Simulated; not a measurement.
**SiH2ClF: geometry relaxation**

System: SiH2ClF.
Method: RKS PBE0-D4/def2-TZVP.

Figures and captions count atoms from 1; the log counts them from 0 in places.

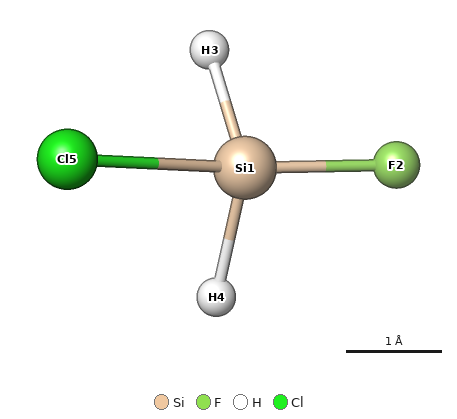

Figure 1. The starting structure (ball-and-stick view, seen at a tilt; atoms are numbered from 1 in the order of the input).

## Summary

```csv
quantity,value
outcome,converged
total energy,−23144.6258 eV
mean-field energy,−23144.5536 eV
dispersion energy,−0.0721 eV
SCF solution under orbital rotations,stable
largest force (length of the vector) at the end,0.001 eV/Å
dipole moment,1.32 D
hardware,"4 threads of Arm Neoverse V2, 23 GiB of memory available, shared host"
wall time,7.5 s (CPU time 26 s)
peak memory,0.42 GiB
```

## The input
```yaml
crystal:
  periodic: [false, false, false]
  atoms:
    - {symbol: Si, position_ang: [-0.712213, 0.024618, -0.163973]}
    - {symbol: F, position_ang: [-0.751668, -1.624154, -0.241682]}
    - {symbol: H, position_ang: [-0.918514, 0.255662, -1.604887]}
    - {symbol: H, position_ang: [-1.737304, 0.195873, 0.876953]}
    - {symbol: Cl, position_ang: [0.037239, 2.118940, 0.100379]}
basis:
  gaussian: {orbitals: def2-TZVP}
hamiltonian: {xc: pbe0, dispersion: d4}
relax: {f_tol: 0.005, max_steps: 200}
```

Run as:
```bash
dft run in.yaml --threads 4 --pin off --events-out ev --progress --plain --max-ram 9574MiB
```

## Log
```
Functional definition: PBE0
  name "PBE0"
  cite "Adamo & Barone, J. Chem. Phys. 110, 6158 (1999) doi:10.1063/1.478522"
  cite "Perdew, Burke & Ernzerhof, Phys. Rev. Lett. 77, 3865 (1996) doi:10.1103/PhysRevLett.77.3865"
  parent pbe
  parameter a = 0.25
  parameter kappa = 0.804
  parameter beta = 0.06672455060314922
  exchange = (1 - a)*pbe_x(kappa = kappa, mu = beta*pi^2/3) + a*exact_x
  correlation = pbe_c(beta = beta)
780 factors; their error is unknown
mean field evaluation 1: about -23141.0345 eV, gradient 3.3e1 eV
mean field evaluation 2: about -23137.9706 eV, gradient 5.8e1 eV
mean field evaluation 4: about -23142.7661 eV, gradient 1.7e0 eV
mean field evaluation 8: about -23142.7732 eV, gradient 1.6e-2 eV
mean field evaluation 16: about -23142.8542 eV, gradient 6.4e-5 eV
mean field -23142.85419160 eV, -850.4842047514 hartree, gradient 6.4e-5 eV, S^2 0.000000; 0 other end points of the search recorded, 0 dependent functions left out
the calculation of the forces begins
reference -23142.85421683 eV, -850.4842056786 hartree; 21, 21 occupied and 96, 96 virtual orbitals, 780 factors
relax step   1: F+E_penalty+E_count = -23142.92222548 eV  Δ(F+E_penalty+E_count) = +0.000e0 eV  max|allowed force component| = 1.965e0 eV/Å  Δτ_max = 0.0000 Å  (25 SCF iters, accepted)
these checks for a lower state are left out or cut short: starts, cluster_reference, orbital_swaps, neighbouring_geometries, increment
780 factors; their error is unknown
mean field -23143.59510654 eV, -850.5114328730 hartree, gradient 2.0e-5 eV, S^2 0.000000; 0 other end points of the search recorded, 0 dependent functions left out
the calculation of the forces begins
reference -23143.59513203 eV, -850.5114338098 hartree; 21, 21 occupied and 96, 96 virtual orbitals, 780 factors
relax step   2: F+E_penalty+E_count = -23143.66392542 eV  Δ(F+E_penalty+E_count) = -7.417e-1 eV  max|allowed force component| = 2.206e0 eV/Å  Δτ_max = 0.1948 Å  (33 SCF iters, accepted)
these checks for a lower state are left out or cut short: starts, cluster_reference, orbital_swaps, neighbouring_geometries, increment
780 factors; their error is unknown
mean field evaluation 32: about -23144.0811 eV, gradient 2.0e-5 eV
mean field -23144.08114262 eV, -850.5292943698 hartree, gradient 2.0e-5 eV, S^2 0.000000; 0 other end points of the search recorded, 0 dependent functions left out
the calculation of the forces begins
reference -23144.08116780 eV, -850.5292952952 hartree; 21, 21 occupied and 96, 96 virtual orbitals, 780 factors
relax step   3: F+E_penalty+E_count = -23144.15153114 eV  Δ(F+E_penalty+E_count) = -4.876e-1 eV  max|allowed force component| = 2.291e0 eV/Å  Δτ_max = 0.1952 Å  (32 SCF iters, accepted)
these checks for a lower state are left out or cut short: starts, cluster_reference, orbital_swaps, neighbouring_geometries, increment
780 factors; their error is unknown
mean field -23144.42428970 eV, -850.5419047921 hartree, gradient 2.0e-5 eV, S^2 0.000000; 0 other end points of the search recorded, 0 dependent functions left out
the calculation of the forces begins
reference -23144.42431489 eV, -850.5419057178 hartree; 21, 21 occupied and 96, 96 virtual orbitals, 780 factors
relax step   4: F+E_penalty+E_count = -23144.49571132 eV  Δ(F+E_penalty+E_count) = -3.442e-1 eV  max|allowed force component| = 1.753e0 eV/Å  Δτ_max = 0.1939 Å  (31 SCF iters, accepted)
these checks for a lower state are left out or cut short: starts, cluster_reference, orbital_swaps, neighbouring_geometries, increment
780 factors; their error is unknown
mean field -23144.54388708 eV, -850.5462999148 hartree, gradient 1.5e-5 eV, S^2 0.000000; 0 other end points of the search recorded, 0 dependent functions left out
the calculation of the forces begins
reference -23144.54391228 eV, -850.5463008409 hartree; 21, 21 occupied and 96, 96 virtual orbitals, 780 factors
relax step   5: F+E_penalty+E_count = -23144.61620912 eV  Δ(F+E_penalty+E_count) = -1.205e-1 eV  max|allowed force component| = 4.644e-1 eV/Å  Δτ_max = 0.1633 Å  (27 SCF iters, accepted)
these checks for a lower state are left out or cut short: starts, cluster_reference, orbital_swaps, neighbouring_geometries, increment
780 factors; their error is unknown
mean field -23144.55301397 eV, -850.5466353219 hartree, gradient 2.4e-5 eV, S^2 0.000000; 0 other end points of the search recorded, 0 dependent functions left out
the calculation of the forces begins
reference -23144.55303917 eV, -850.5466362478 hartree; 21, 21 occupied and 96, 96 virtual orbitals, 780 factors
relax step   6: F+E_penalty+E_count = -23144.62511727 eV  Δ(F+E_penalty+E_count) = -8.908e-3 eV  max|allowed force component| = 1.207e-1 eV/Å  Δτ_max = 0.0396 Å  (27 SCF iters, accepted)
these checks for a lower state are left out or cut short: starts, cluster_reference, orbital_swaps, neighbouring_geometries, increment
780 factors; their error is unknown
mean field -23144.55312046 eV, -850.5466392354 hartree, gradient 1.9e-5 eV, S^2 0.000000; 0 other end points of the search recorded, 0 dependent functions left out
the calculation of the forces begins
reference -23144.55314566 eV, -850.5466401615 hartree; 21, 21 occupied and 96, 96 virtual orbitals, 780 factors
relax step   7: F+E_penalty+E_count = -23144.62523581 eV  Δ(F+E_penalty+E_count) = -1.185e-4 eV  max|allowed force component| = 1.429e-1 eV/Å  Δτ_max = 0.0113 Å  (26 SCF iters, accepted)
these checks for a lower state are left out or cut short: starts, cluster_reference, orbital_swaps, neighbouring_geometries, increment
780 factors; their error is unknown
mean field evaluation 64: about -23144.5536 eV, gradient 1.2e-1 eV
mean field -23144.55359488 eV, -850.5466566699 hartree, gradient 1.9e-5 eV, S^2 0.000000; 0 other end points of the search recorded, 0 dependent functions left out
the calculation of the forces begins
reference -23144.55362007 eV, -850.5466575958 hartree; 21, 21 occupied and 96, 96 virtual orbitals, 780 factors
relax step   8: F+E_penalty+E_count = -23144.62572278 eV  Δ(F+E_penalty+E_count) = -4.870e-4 eV  max|allowed force component| = 1.011e-2 eV/Å  Δτ_max = 0.0046 Å  (27 SCF iters, accepted)
these checks for a lower state are left out or cut short: starts, cluster_reference, orbital_swaps, neighbouring_geometries, increment
780 factors; their error is unknown
mean field -23144.55359747 eV, -850.5466567650 hartree, gradient 2.4e-5 eV, S^2 0.000000; 0 other end points of the search recorded, 0 dependent functions left out
the calculation of the forces begins
reference -23144.55362266 eV, -850.5466576909 hartree; 21, 21 occupied and 96, 96 virtual orbitals, 780 factors
relax step   9: F+E_penalty+E_count = -23144.62572572 eV  Δ(F+E_penalty+E_count) = -2.949e-6 eV  max|allowed force component| = 1.014e-3 eV/Å  Δτ_max = 0.0004 Å  (18 SCF iters, accepted)
```

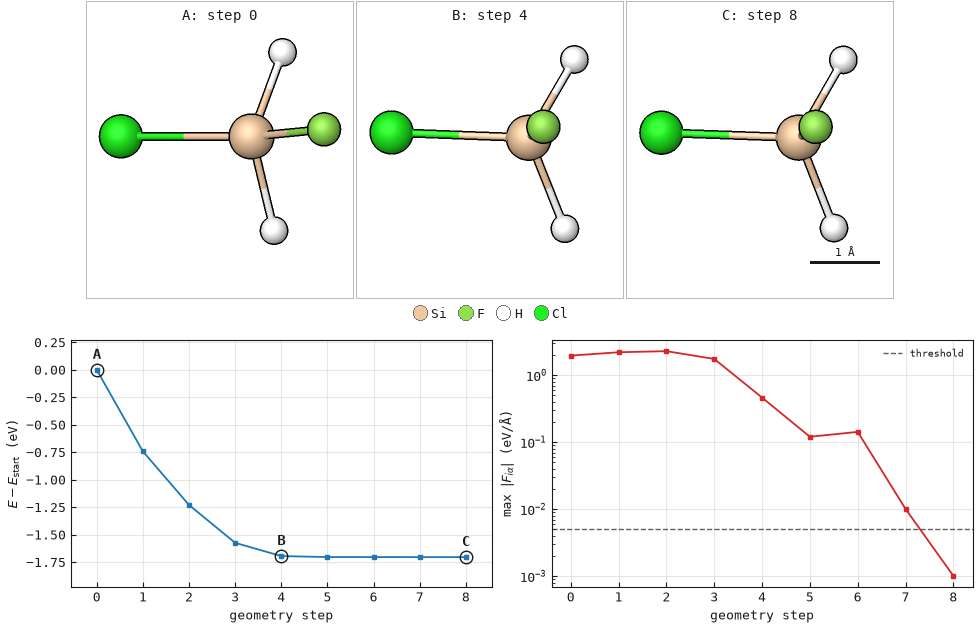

Figure 2. Frames of the relaxation (ball-and-stick view, seen at a tilt) above the curves, on which the letters mark them (the first geometry is step 0 here and step 1 in the log).

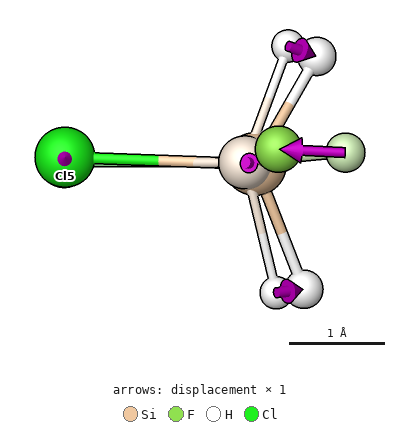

Figure 3. Start (faint) and end (solid) with the displacements as pink arrows, at true length (ball-and-stick view, seen at a tilt). The two geometries are laid on each other by the best rigid fit. The energy falls by 1.704 eV in 8 geometry steps. Largest force component: 2 eV/Å at the start, 0.001 eV/Å at the end. The largest move after the best rigid fit is that of F2, 0.71 Å. By element the largest moves are F 0.71 Å, Cl 0.60 Å, H 0.39 Å, Si 0.25 Å. Distances before and after: Si1–Cl5 2.240 → 2.036 Å, Si1–F2 1.651 → 1.589 Å. Among the angles that change: F2–Si1–Cl5 161.3° → 108.8°, H3–Si1–Cl5 90.9° → 108.8°, H4–Si1–Cl5 92.3° → 108.8°. (Atoms are counted from 1 in the order of the input.)

```
780 factors; their error is unknown
mean field -23144.55359747 eV, -850.5466567650 hartree, gradient 2.4e-5 eV, S^2 0.000000; 1 other end points of the search recorded, 0 dependent functions left out
the calculation of the forces begins
reference -23144.55362266 eV, -850.5466576909 hartree; 21, 21 occupied and 96, 96 virtual orbitals, 780 factors
Total energy: -23144.62575092 eV, -850.5493083556 hartree
Atom 0 at    -0.917487     0.137232    -0.240488 Å, force     0.000499     0.001014     0.000305 eV/Å
Atom 1 at    -0.181985    -1.256921    -0.036909 Å, force    -0.000156     0.000246    -0.000076 eV/Å
Atom 2 at    -1.304270     0.254290    -1.659226 Å, force     0.000144    -0.000130     0.000319 eV/Å
Atom 3 at    -2.060084     0.198665     0.690544 Å, force     0.000266    -0.000146    -0.000229 eV/Å
Atom 4 at     0.381366     1.637674     0.212870 Å, force    -0.000753    -0.000984    -0.000318 eV/Å
Dipole moment:    -0.255008     0.064299    -0.080520 e Å
```

## Trajectory as extended XYZ (Å, eV, eV/Å), 9 frames, from step=1 to step=9
```
5
Properties=species:S:1:pos:R:3:forces:R:3 step=1 energy=-23142.92222
Si   -0.7122    0.0246   -0.1640   -1.9040   0.8047  -0.8872
F    -0.7517   -1.6242   -0.2417    1.3846   1.3188   0.6021
H    -0.9185    0.2557   -1.6049    0.0579  -0.0695  -0.0131
H    -1.7373    0.1959    0.8770    0.0602  -0.0892   0.1266
Cl    0.0372    2.1189    0.1004    0.4013  -1.9648   0.1716
5
Properties=species:S:1:pos:R:3:forces:R:3 step=2 energy=-23143.66393
Si   -0.8642    0.0875   -0.2252    0.3758  -0.4861   0.1789
F    -0.5809   -1.5611   -0.1723    0.5262   2.2065   0.2203
H    -0.9686    0.2557   -1.6754   -0.4602   0.0025  -0.1011
H    -1.8003    0.1950    0.8995   -0.3853   0.0016  -0.2408
Cl    0.1316    1.9939    0.1402   -0.0565  -1.7245  -0.0574
5
Properties=species:S:1:pos:R:3:forces:R:3 step=3 energy=-23144.15153
Si   -0.9122    0.1394   -0.2390    0.6671  -1.8642   0.2314
F    -0.4224   -1.4605   -0.1188   -0.0365   2.2908   0.0416
H    -1.0602    0.2657   -1.6910   -0.5769  -0.0051  -0.0826
H    -1.8848    0.2037    0.8595   -0.4638   0.0044  -0.3191
Cl    0.1972    1.8226    0.1562    0.4101  -0.4259   0.1288
5
Properties=species:S:1:pos:R:3:forces:R:3 step=4 energy=-23144.49571
Si   -0.9232    0.1645   -0.2429    0.5957  -1.7534   0.1801
F    -0.2745   -1.3459   -0.0679   -0.3625   1.7293  -0.0850
H    -1.2079    0.2478   -1.6909   -0.2554   0.0996   0.1485
H    -1.9985    0.1903    0.7715   -0.1225   0.1087  -0.2785
Cl    0.3216    1.7142    0.1969    0.1447  -0.1841   0.0350
5
Properties=species:S:1:pos:R:3:forces:R:3 step=5 energy=-23144.61621
Si   -0.9267    0.1485   -0.2430    0.0806  -0.4644  -0.0021
F    -0.1573   -1.2392   -0.0283   -0.2787   0.2407  -0.0849
H    -1.3177    0.2524   -1.6718    0.0463   0.0055   0.1781
H    -2.0773    0.1964    0.6925    0.1237   0.0134  -0.1044
Cl    0.3965    1.6129    0.2174    0.0281   0.2048   0.0133
5
Properties=species:S:1:pos:R:3:forces:R:3 step=6 energy=-23144.62512
Si   -0.9136    0.1389   -0.2391   -0.1207   0.0329  -0.0382
F    -0.1896   -1.2595   -0.0393    0.0735  -0.0438   0.0225
H    -1.3015    0.2519   -1.6599    0.0114   0.0167   0.0347
H    -2.0585    0.1957    0.6926    0.0311   0.0193  -0.0210
Cl    0.3807    1.6438    0.2125    0.0047  -0.0251   0.0020
5
Properties=species:S:1:pos:R:3:forces:R:3 step=7 energy=-23144.62524
Si   -0.9218    0.1373   -0.2418    0.1429   0.0130   0.0445
F    -0.1804   -1.2536   -0.0363   -0.0194  -0.0128  -0.0063
H    -1.3039    0.2539   -1.6578   -0.0291   0.0057  -0.0659
H    -2.0591    0.1981    0.6895   -0.0623   0.0037   0.0378
Cl    0.3828    1.6351    0.2131   -0.0322  -0.0096  -0.0100
5
Properties=species:S:1:pos:R:3:forces:R:3 step=8 energy=-23144.62572
Si   -0.9174    0.1374   -0.2405   -0.0012  -0.0101   0.0003
F    -0.1822   -1.2571   -0.0370   -0.0011   0.0047  -0.0006
H    -1.3041    0.2543   -1.6591   -0.0009   0.0002  -0.0025
H    -2.0597    0.1987    0.6906   -0.0028   0.0000   0.0013
Cl    0.3809    1.6376    0.2128    0.0060   0.0052   0.0016
5
Properties=species:S:1:pos:R:3:forces:R:3 step=9 energy=-23144.62573
Si   -0.9175    0.1372   -0.2405    0.0005   0.0010   0.0003
F    -0.1820   -1.2569   -0.0369   -0.0002   0.0002  -0.0001
H    -1.3043    0.2543   -1.6592    0.0001  -0.0001   0.0003
H    -2.0601    0.1987    0.6905    0.0003  -0.0001  -0.0002
Cl    0.3814    1.6377    0.2129   -0.0008  -0.0010  -0.0003
```

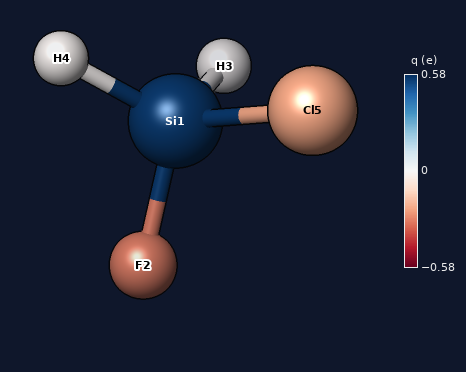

Figure 4. Mulliken charges, as the colour of each atom (ball-and-stick view, seen at a tilt; atoms are numbered from 1 in the order of the input; Mulliken charges depend strongly on the basis). By element: Si +0.55, F −0.29, H −0.02 and Cl −0.22 e.
